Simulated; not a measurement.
# Atoms in SrMoO₄

SrMoO₄, tetragonal, space group I4₁/a (No. 88); a = 5.416 Å and c = 12.041 Å. The picture shows the structure after relaxing cell and atoms with PBE with D3(BJ) dispersion.

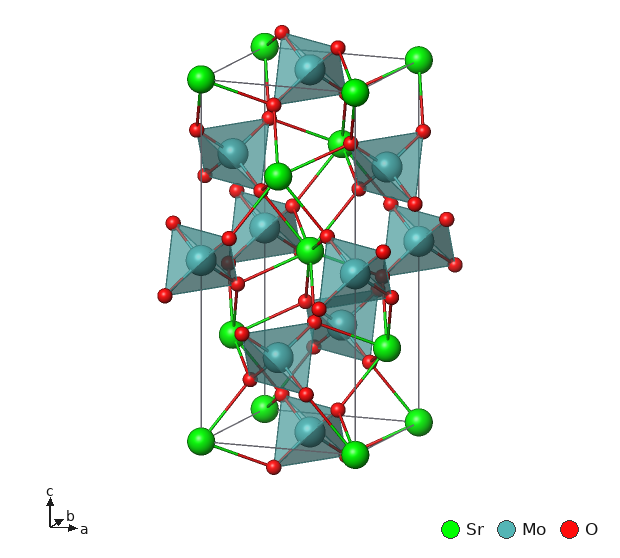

The Mo atoms sit inside the shaded polyhedra. Thin lines mark the conventional cell. Atoms beyond the cell are drawn where they complete the neighbours of those inside.

Around each Sr lie eight O, 2.59–2.62 Å away. Each Mo has four O neighbours, 1.78 Å away, at the corners of a tetrahedron. No two MoO₄ tetrahedra have an atom in common. Each O is bound to one Mo and two Sr. Taken together, the bonds run through the whole crystal in three dimensions.

With 4 formula units in a cell of 353.3 Å³ the density is 4.65 g/cm³.

The run (cell relaxation, PBE+D3(BJ), SrMoO4, 12 atoms, k-mesh 6×6×6, cutoff 420 eV) took 50 s on 4 threads of Arm Neoverse V1, shared host.
